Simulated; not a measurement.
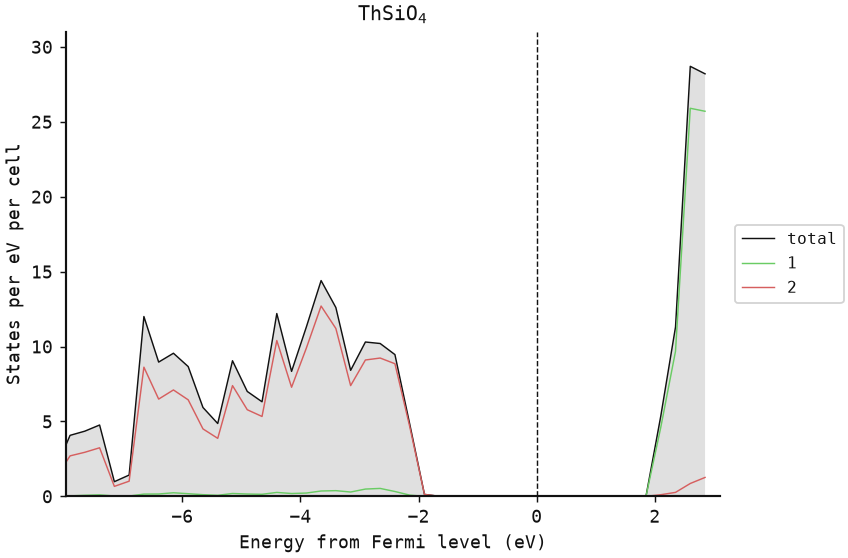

Density of states. Energies are counted from the Fermi level. The partial curves are projected on Löwdin-orthogonalised atomic shells.

The material is ThSiO₄, space group I4_1/amd, 12 atoms in the cell; a = 5.90 Å, b = 5.90 Å, c = 5.90 Å, α = 106.28°, β = 106.28°, γ = 116.06°.

Method: DFT with PBE, PAW plane waves, no spin polarisation, 6×6×6 k mesh, 420 eV cutoff.

Question: The numbered curves are projections. Which is which? The candidates: O 2p, Th 5f.

Answer: 1 is Th 5f; 2 is O 2p.

Question: Is there a gap at the Fermi level, and how wide?

Answer: There is a gap; over the k points computed it is 4.08 eV.

The atoms aren't at rest in this cell (largest force 8.9 eV/Å), so the relaxed material can differ. The cell is at 26 GPa in this functional. Spin-orbit coupling is left out, which matters for Th.

The run behind this (12 atoms in its input) took 1.8 min of wall time on one thread (processor not recorded). The program was a development build.
